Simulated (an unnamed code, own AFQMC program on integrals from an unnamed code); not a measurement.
# ZrCH3 (doublet): AFQMC on the coupled-cluster ladder, def2-SVP

How near does AFQMC come to the top of the ladder for ZrCH3 (doublet)?

Method: def2-SVP, frozen cores; program: unnamed code, Gaussian basis, and an in-house AFQMC program on its integrals; all values are calculated.

To be run: PBE (unrestricted); CCSD(T) on UHF; r2SCAN (unrestricted); PBE0 (unrestricted); B3LYP (unrestricted); wB97M-V (unrestricted); CCSDT(Q) on UHF; B2PLYP (unrestricted); Phaseless AFQMC, CISD trial on UHF; Phaseless AFQMC, single-determinant trial on UHF; Free-projection AFQMC, CISD trial on UHF.

1 further run of the same task is left out (it didn't finish).

## Step 1: The geometry

The geometry is a PBE0/def2-TZVP stationary point (not a proven minimum). No spin-orbit coupling is included. Elements past krypton take def2 core potentials.

5 atoms, charge 0, spin multiplicity 2.

Atoms are counted from 1 here; the program's logs count them from 0.

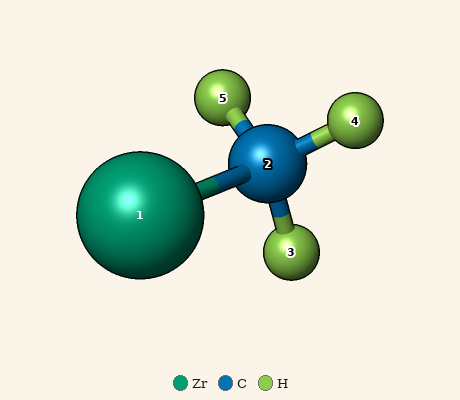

The structure; zirconium teal, carbon blue, hydrogen green; atoms are numbered from 1 in the order of the file.

## Step 2: PBE (unrestricted)

The input, in.yaml:

```yaml
crystal:
  periodic: [false, false, false]
  atoms:
    - {symbol: Zr, position_ang: [0.000000, 0.000213, 0.316076]}
    - {symbol: C, position_ang: [0.000000, 0.003183, -1.842652]}
    - {symbol: H, position_ang: [-0.000116, -1.051188, -2.157485]}
    - {symbol: H, position_ang: [0.893681, 0.496882, -2.245935]}
    - {symbol: H, position_ang: [-0.893571, 0.497079, -2.245935]}
basis:
  gaussian: {orbitals: def2-SVP}
magnetization: {spin_polarized: true, initial_magnetization: 1}
hamiltonian: {xc: {name: PBE}}
output: {orbitals: {seedname: orbitals}}
```

Launch:

```sh
> dft run in.yaml --threads 1 --pin off --events-out ev --progress --plain --max-ram 5120MiB --backend cpu
```

The log of the run:

```text
Functional definition: PBE
  name "PBE"
  cite "Perdew, Burke & Ernzerhof, Phys. Rev. Lett. 77, 3865 (1996) doi:10.1103/PhysRevLett.77.3865"
  parent pbe
  parameter kappa = 0.804
  parameter beta = 0.06672455060314922
  exchange = pbe_x(kappa = kappa, mu = beta*pi^2/3)
  correlation = pbe_c(beta = beta)
610 factors; their error is unknown
mean field evaluation 1: about -2349.0588 eV, gradient 4.5e1 eV
mean field evaluation 2: about -2271.3076 eV, gradient 1.0e2 eV
mean field evaluation 4: about -2352.5906 eV, gradient 2.8e1 eV
mean field evaluation 8: about -2360.2955 eV, gradient 8.0e-1 eV
mean field evaluation 16: about -2360.2806 eV, gradient 8.1e-3 eV
mean field evaluation 32: about -2360.2806 eV, gradient 6.4e-6 eV
mean field evaluation 64: about -2360.1819 eV, gradient 4.9e-2 eV
mean field evaluation 96: about -2360.2446 eV, gradient 2.4e-1 eV
mean field evaluation 128: about -2358.6496 eV, gradient 5.8e0 eV
mean field evaluation 160: about -2360.1592 eV, gradient 7.4e-1 eV
mean field evaluation 192: about -2359.5130 eV, gradient 4.2e-1 eV
mean field -2360.28063263 eV, -86.7387133933 hartree, gradient 6.3e-6 eV, S^2 1.337482; 7 other end points of the search recorded, 0 dependent functions left out
reference -2360.28067624 eV, -86.7387149960 hartree; 11, 10 occupied and 49, 50 virtual orbitals, 610 factors
Total energy: -2360.28067624 eV, -86.7387149960 hartree
```

It took 20 s on 1 thread of AMD EPYC 7R13 (Zen 3), shared host; peak memory 0.72 GiB.

From the report: ⟨S²⟩ of the determinant 1.337 (pure doublet: 0.75). The determinant is far from a pure spin state, so its energy mixes those of several spin states (harmless only where they are near-degenerate, as at dissociation).

## Step 3: CCSD(T) on UHF

in.yaml, as its differences from that of step 2:

```diff
@@ -11,3 +11,2 @@
 magnetization: {spin_polarized: true, initial_magnetization: 1}
-hamiltonian: {xc: {name: PBE}}
-output: {orbitals: {seedname: orbitals}}
+correlation: {method: ccsd_t, electrons: outside_noble_gas, hamiltonian_folder: ham}
```

Launch:

```sh
> dft run in.yaml --threads 1 --pin off --events-out ev --progress --plain --max-ram 15360MiB --backend cuda --devices 0, --max-vram 18GiB
```

The log of the run:

```text
Functional definition: HF
  name "HF"
  cite "Fock, Z. Phys. 61, 126 (1930) doi:10.1007/BF01340294"
  parent pbe
  exchange = exact_x
  correlation = 0
634 factors; integrals over basis functions are off by at most 1.1e-3 eV
mean field evaluation 1: about -2336.2400 eV, gradient 2.3e1 eV
mean field evaluation 2: about -2336.2427 eV, gradient 2.3e1 eV
mean field evaluation 4: about -2339.8872 eV, gradient 2.3e0 eV
mean field evaluation 8: about -2340.1041 eV, gradient 7.9e-1 eV
mean field evaluation 16: about -2340.4106 eV, gradient 1.4e-2 eV
mean field evaluation 32: about -2339.6737 eV, gradient 5.6e-2 eV
mean field evaluation 64: about -2339.5727 eV, gradient 9.6e-1 eV
mean field evaluation 96: about -2339.7000 eV, gradient 1.6e0 eV
mean field evaluation 128: about -2339.9038 eV, gradient 4.5e-1 eV
mean field evaluation 160: about -2340.4107 eV, gradient 7.3e-3 eV
mean field evaluation 192: about -2340.0553 eV, gradient 4.4e0 eV
mean field evaluation 224: about -2340.3958 eV, gradient 1.2e-1 eV
mean field evaluation 256: about -2340.4024 eV, gradient 5.2e-6 eV
mean field evaluation 288: about -2340.4031 eV, gradient 1.0e-1 eV
mean field evaluation 320: about -2340.3925 eV, gradient 4.4e-1 eV
mean field evaluation 352: about -2340.3981 eV, gradient 2.7e-1 eV
mean field evaluation 384: about -2340.4106 eV, gradient 2.5e-1 eV
mean field evaluation 416: about -2340.4100 eV, gradient 3.4e-2 eV
mean field evaluation 448: about -2339.1938 eV, gradient 2.1e0 eV
mean field evaluation 480: about -2340.4020 eV, gradient 7.9e-2 eV
mean field evaluation 512: about -2340.3728 eV, gradient 3.2e-1 eV
mean field evaluation 544: about -2340.3904 eV, gradient 1.9e-2 eV
mean field evaluation 576: about -2340.3899 eV, gradient 9.8e-2 eV
mean field evaluation 608: about -2339.7741 eV, gradient 1.1e0 eV
mean field evaluation 640: about -2340.3774 eV, gradient 1.2e0 eV
mean field evaluation 672: about -2339.9306 eV, gradient 8.3e-1 eV
mean field evaluation 704: about -2339.7086 eV, gradient 2.3e-3 eV
mean field evaluation 736: about -2338.0123 eV, gradient 5.5e0 eV
mean field evaluation 768: about -2340.4105 eV, gradient 3.7e-2 eV
mean field evaluation 800: about -2339.6540 eV, gradient 4.8e-1 eV
mean field evaluation 832: about -2339.6493 eV, gradient 5.9e-1 eV
mean field evaluation 864: about -2340.4030 eV, gradient 9.1e-2 eV
mean field evaluation 896: about -2340.3112 eV, gradient 4.7e-1 eV
mean field evaluation 928: about -2339.5103 eV, gradient 1.4e0 eV
mean field evaluation 960: about -2339.6561 eV, gradient 4.4e-1 eV
mean field evaluation 992: about -2339.6582 eV, gradient 4.4e-1 eV
mean field evaluation 1024: about -2339.7865 eV, gradient 3.1e-2 eV
mean field evaluation 1056: about -2339.6575 eV, gradient 1.5e-2 eV
mean field evaluation 1088: about -2339.0990 eV, gradient 5.0e-1 eV
mean field evaluation 1120: about -2338.9700 eV, gradient 1.6e0 eV
mean field evaluation 1152: about -2339.5749 eV, gradient 6.4e-1 eV
mean field evaluation 1184: about -2339.4347 eV, gradient 8.2e-1 eV
mean field evaluation 1216: about -2340.0536 eV, gradient 7.0e-1 eV
mean field evaluation 1248: about -2340.3886 eV, gradient 9.4e-2 eV
mean field evaluation 1280: about -2339.5023 eV, gradient 6.9e-2 eV
mean field evaluation 1312: about -2340.4106 eV, gradient 6.9e-6 eV
mean field -2340.41075565 eV, -86.0085088828 hartree, gradient 2.3e-6 eV, S^2 1.313157; 32 other end points of the search recorded, 0 dependent functions left out
determinant -2340.41075565 eV, -86.0085088828 hartree, with singles and doubles -2346.69334786 eV, -86.2393898880 hartree
determinant -2340.41062162 eV, -86.0085039574 hartree, with singles and doubles -2346.69362164 eV, -86.2393999493 hartree
determinant -2340.40279874 eV, -86.0082164715 hartree, with singles and doubles -2346.71235560 eV, -86.2400884096 hartree
determinant -2340.40238834 eV, -86.0082013898 hartree, with singles and doubles -2346.71130740 eV, -86.2400498889 hartree
determinant -2340.04079415 eV, -85.9949130483 hartree, with singles and doubles -2346.51849594 eV, -86.2329641983 hartree
determinant -2339.87534322 eV, -85.9888328388 hartree, with singles and doubles -2345.98184674 eV, -86.2132427041 hartree
determinant -2339.78654441 eV, -85.9855695429 hartree, with singles and doubles -2345.94500578 eV, -86.2118888240 hartree
determinant -2339.71576640 eV, -85.9829684990 hartree, with singles and doubles -2346.28683710 eV, -86.2244508930 hartree
determinant -2339.70857732 eV, -85.9827043050 hartree, with singles and doubles -2346.24925511 eV, -86.2230697806 hartree
determinant -2339.66082195 eV, -85.9809493277 hartree, with singles and doubles -2345.81512868 eV, -86.2071159283 hartree
determinant -2339.65733247 eV, -85.9808210917 hartree, with singles and doubles -2345.80636330 eV, -86.2067938065 hartree
determinant -2339.62764848 eV, -85.9797302252 hartree, with singles and doubles -2345.79668363 eV, -86.2064380854 hartree
determinant -2339.55565659 eV, -85.9770845721 hartree, with singles and doubles -2345.73800699 eV, -86.2042817585 hartree
determinant -2340.41075565 eV, -86.0085088828 hartree, with singles and doubles -2346.73421513 eV, -86.2408917326 hartree
determinant -2340.41062162 eV, -86.0085039574 hartree, with singles and doubles -2346.73449492 eV, -86.2409020147 hartree
determinant -2340.40279874 eV, -86.0082164715 hartree, with singles and doubles -2346.74631527 eV, -86.2413364043 hartree
determinant -2340.40238834 eV, -86.0082013898 hartree, with singles and doubles -2346.74547605 eV, -86.2413055637 hartree
determinant -2340.04079415 eV, -85.9949130483 hartree, with singles and doubles -2346.65772709 eV, -86.2380808489 hartree
determinant -2339.71576640 eV, -85.9829684990 hartree, with singles and doubles -2346.31023852 eV, -86.2253108793 hartree
determinant -2339.70857732 eV, -85.9827043050 hartree, with singles and doubles -2346.28674219 eV, -86.2244474051 hartree
mean field evaluation 1344: about -2340.4028 eV, gradient 7.7e-6 eV
5 core orbitals not correlated: weight in the atoms' cores, before any rotation towards them, 0.996 or more for the frozen orbitals, at most 0.002 for the correlated occupied ones
reference -2340.40279874 eV, -86.0082164716 hartree; 6, 5 occupied and 49, 50 virtual orbitals, 634 factors
second order -5.39979699 eV of doubles, -0.00000000 eV of singles
cycle   1  -6.34352045 eV  change   -3.9e-6 eV  update   9.6e-6
perturbative correction -0.22918569 eV, -0.0084224189 hartree
Total energy: -2346.97550488 eV, -86.2497589672 hartree
```

Wall time 60 s (1 × NVIDIA H100 80GB HBM3 with 1 thread of AMD EPYC 7R13 (Zen 3), shared host); peak host memory 0.82 GiB.

From the report: ⟨S²⟩ of the determinant 1.250 (pure doublet: 0.75); correlation -6.5727 eV; T1 0.077; largest double amplitude 0.11.

This run also writes the integrals to the folder ham.

## Step 4: r2SCAN (unrestricted)

in.yaml, as its differences from that of step 3:

```diff
@@ -11,2 +11,2 @@
 magnetization: {spin_polarized: true, initial_magnetization: 1}
-correlation: {method: ccsd_t, electrons: outside_noble_gas, hamiltonian_folder: ham}
+hamiltonian: {xc: {name: r2SCAN}}
```

Launch:

```sh
> dft run in.yaml --threads 1 --pin off --events-out ev --progress --plain --max-ram 5120MiB --backend cpu
```

The log of the run:

```text
Functional definition: r2SCAN
  name "r2SCAN"
  cite "Furness, Kaplan, Ning, Perdew & Sun, J. Phys. Chem. Lett. 11, 8208 (2020) doi:10.1021/acs.jpclett.0c02405"
  cite "Furness, Kaplan, Ning, Perdew & Sun, J. Phys. Chem. Lett. 11, 9248 (2020) doi:10.1021/acs.jpclett.0c03077"
  parent r2scan
  parameter k0 = 0.174
  parameter k1 = 0.065
  parameter a1 = 4.9479
  exchange = r2scan_x(k0 = k0, k1 = k1, a1 = a1)
  correlation = r2scan_c
610 factors; their error is unknown
mean field evaluation 1: about -2351.8954 eV, gradient 4.1e1 eV
mean field evaluation 2: about -2296.8307 eV, gradient 8.8e1 eV
mean field evaluation 4: about -2360.0941 eV, gradient 1.2e1 eV
mean field evaluation 8: about -2361.5292 eV, gradient 3.0e-1 eV
mean field evaluation 16: about -2361.5089 eV, gradient 1.4e-2 eV
mean field evaluation 32: about -2361.5089 eV, gradient 2.3e-5 eV
mean field evaluation 64: about -2361.3094 eV, gradient 1.3e0 eV
mean field evaluation 96: about -2361.5062 eV, gradient 2.8e-4 eV
mean field evaluation 128: about -2361.3751 eV, gradient 9.7e-1 eV
mean field -2361.50889961 eV, -86.7838513723 hartree, gradient 6.1e-6 eV, S^2 1.501354; 8 other end points of the search recorded, 0 dependent functions left out
reference -2361.50892882 eV, -86.7838524460 hartree; 11, 10 occupied and 49, 50 virtual orbitals, 610 factors
Total energy: -2361.50892882 eV, -86.7838524460 hartree
```

It took 45 s on 1 thread of AMD EPYC 7R13 (Zen 3), shared host; peak memory 0.72 GiB.

From the report: ⟨S²⟩ of the determinant 1.501 (pure doublet: 0.75). The determinant is far from a pure spin state, so its energy mixes those of several spin states (harmless only where they are near-degenerate, as at dissociation).

## Step 5: PBE0 (unrestricted)

in.yaml, as its differences from that of step 4:

```diff
@@ -11,2 +11,3 @@
 magnetization: {spin_polarized: true, initial_magnetization: 1}
-hamiltonian: {xc: {name: r2SCAN}}
+hamiltonian: {xc: {name: PBE0}}
+output: {orbitals: {seedname: orbitals}}
```

Launched as before.

The log of the run:

```text
Functional definition: PBE0
  name "PBE0"
  cite "Adamo & Barone, J. Chem. Phys. 110, 6158 (1999) doi:10.1063/1.478522"
  cite "Perdew, Burke & Ernzerhof, Phys. Rev. Lett. 77, 3865 (1996) doi:10.1103/PhysRevLett.77.3865"
  parent pbe
  parameter a = 0.25
  parameter kappa = 0.804
  parameter beta = 0.06672455060314922
  exchange = (1 - a)*pbe_x(kappa = kappa, mu = beta*pi^2/3) + a*exact_x
  correlation = pbe_c(beta = beta)
685 factors; their error is unknown
mean field evaluation 1: about -2352.5189 eV, gradient 3.6e1 eV
mean field evaluation 2: about -2332.0194 eV, gradient 6.4e1 eV
mean field evaluation 4: about -2359.4588 eV, gradient 2.6e0 eV
mean field evaluation 8: about -2359.5432 eV, gradient 6.4e-1 eV
mean field evaluation 16: about -2359.9081 eV, gradient 6.2e-3 eV
mean field evaluation 32: about -2359.8477 eV, gradient 1.8e0 eV
mean field -2359.90807649 eV, -86.7250222079 hartree, gradient 9.9e-6 eV, S^2 1.336574; 5 other end points of the search recorded, 0 dependent functions left out
reference -2359.90810920 eV, -86.7250234100 hartree; 11, 10 occupied and 49, 50 virtual orbitals, 685 factors
Total energy: -2359.90810920 eV, -86.7250234100 hartree
```

It took 10 s on 1 thread of AMD EPYC 7R13 (Zen 3), shared host; peak memory 0.72 GiB.

From the report: ⟨S²⟩ of the determinant 1.337 (pure doublet: 0.75). The determinant is far from a pure spin state, so its energy mixes those of several spin states (harmless only where they are near-degenerate, as at dissociation).

## Step 6: B3LYP (unrestricted)

in.yaml, as its differences from that of step 5:

```diff
@@ -11,3 +11,2 @@
 magnetization: {spin_polarized: true, initial_magnetization: 1}
-hamiltonian: {xc: {name: PBE0}}
-output: {orbitals: {seedname: orbitals}}
+hamiltonian: {xc: {name: B3LYP}}
```

Same command.

The log of the run:

```text
Functional definition: B3LYP
  name "B3LYP"
  cite "Stephens, Devlin, Chabalowski & Frisch, J. Phys. Chem. 98, 11623 (1994) doi:10.1021/j100096a001"
  cite "Becke, Phys. Rev. A 38, 3098 (1988) doi:10.1103/PhysRevA.38.3098"
  cite "Lee, Yang & Parr, Phys. Rev. B 37, 785 (1988) doi:10.1103/PhysRevB.37.785"
  cite "Vosko, Wilk & Nusair, Can. J. Phys. 58, 1200 (1980) doi:10.1139/p80-159"
  parameter a0 = 0.2
  parameter ax = 0.72
  parameter ac = 0.81
  exchange = (1 - a0 - ax)*slater_x + ax*b88_x + a0*exact_x
  correlation = (1 - ac)*vwn_rpa_c + ac*lyp_c
654 factors; their error is unknown
mean field evaluation 1: about -2353.7878 eV, gradient 3.9e1 eV
mean field evaluation 2: about -2323.5260 eV, gradient 7.3e1 eV
mean field evaluation 4: about -2361.8248 eV, gradient 3.8e0 eV
mean field evaluation 8: about -2362.0651 eV, gradient 6.3e-1 eV
mean field evaluation 16: about -2362.2459 eV, gradient 1.6e-1 eV
mean field evaluation 32: about -2362.2173 eV, gradient 1.7e0 eV
mean field evaluation 64: about -2362.2518 eV, gradient 7.9e-4 eV
mean field -2362.25382585 eV, -86.8112269067 hartree, gradient 8.7e-6 eV, S^2 1.077184; 5 other end points of the search recorded, 0 dependent functions left out
reference -2362.25403768 eV, -86.8112346914 hartree; 11, 10 occupied and 49, 50 virtual orbitals, 654 factors
Total energy: -2362.25403768 eV, -86.8112346914 hartree
```

It took 16 s on 1 thread of AMD EPYC 7R13 (Zen 3), shared host; peak memory 0.72 GiB.

From the report: ⟨S²⟩ of the determinant 1.077 (pure doublet: 0.75).

## Step 7: wB97M-V (unrestricted)

in.yaml, as its differences from that of step 6:

```diff
@@ -11,2 +11,3 @@
 magnetization: {spin_polarized: true, initial_magnetization: 1}
-hamiltonian: {xc: {name: B3LYP}}
+hamiltonian: {xc: {name: wB97M-V}}
+output: {orbitals: {seedname: orbitals}}
```

Launched as before.

The log of the run:

```text
Functional definition: wB97M-V
  name "wB97M-V"
  cite "Mardirossian & Head-Gordon, J. Chem. Phys. 144, 214110 (2016) doi:10.1063/1.4952647"
  cite "Becke, J. Chem. Phys. 107, 8554 (1997) doi:10.1063/1.475007"
  cite "Vydrov & Van Voorhis, J. Chem. Phys. 133, 244103 (2010) doi:10.1063/1.3521275"
  # Of w^i u^j: cxij and so on, Table III.
  parameter omega = 0.3/bohr
  parameter cx = 0.15
  parameter cx01 = 1.007
  parameter cx10 = 0.259
  parameter css00 = 0.443
  parameter css04 = -1.437
  parameter css10 = -4.535
  parameter css20 = -3.390
  parameter css43 = 4.278
  parameter cos00 = 1.000
  parameter cos10 = 1.358
  parameter cos20 = 2.924
  parameter cos21 = -8.812
  parameter cos60 = -1.390
  parameter cos61 = 9.142
  parameter b = 6.0
  parameter c = 0.01
  gx(w, u) = 1 - cx + cx01*u + cx10*w
  gss(w, u) = css00 + css04*u^4 + css10*w + css20*w^2 + css43*w^4*u^3
  gos(w, u) = cos00 + cos10*w + (cos20 + cos21*u)*w^2 + (cos60 + cos61*u)*w^6
  exchange = spin_sum(e_x_unif_sr(omega)*gx(b97_w, b97_u_x)) + cx*exact_x_sr(omega) + exact_x_lr(omega)
  correlation = spin_sum(e_c_pw_mod_same_spin*gss(b97_w, b97_u_same))
      + integral(e_c_pw_mod_opposite_spin*gos(b97_w_opposite, b97_u_opposite)) + vv10(b, c)
639 factors; their error is unknown
178 factors; integrals over basis functions are off by at most 4.9e-5 eV
mean field evaluation 1: about -2353.2833 eV, gradient 3.0e1 eV
mean field evaluation 2: about -2353.0341 eV, gradient 3.1e1 eV
mean field evaluation 4: about -2358.2108 eV, gradient 8.9e-1 eV
mean field evaluation 8: about -2358.3083 eV, gradient 4.1e-1 eV
mean field evaluation 16: about -2358.4717 eV, gradient 9.1e-2 eV
mean field evaluation 32: about -2358.4726 eV, gradient 1.9e-2 eV
mean field -2358.47280774 eV, -86.6722770542 hartree, gradient 8.6e-6 eV, S^2 0.765783; 5 other end points of the search recorded, 0 dependent functions left out
reference -2358.47285507 eV, -86.6722787935 hartree; 11, 10 occupied and 49, 50 virtual orbitals, 639 factors
Total energy: -2358.47285507 eV, -86.6722787935 hartree
```

Wall time 36 s (1 thread of AMD EPYC 7R13 (Zen 3), shared host); peak memory 0.72 GiB.

From the report: ⟨S²⟩ of the determinant 0.766 (pure doublet: 0.75).

(Part 1 of 2 ends here.)
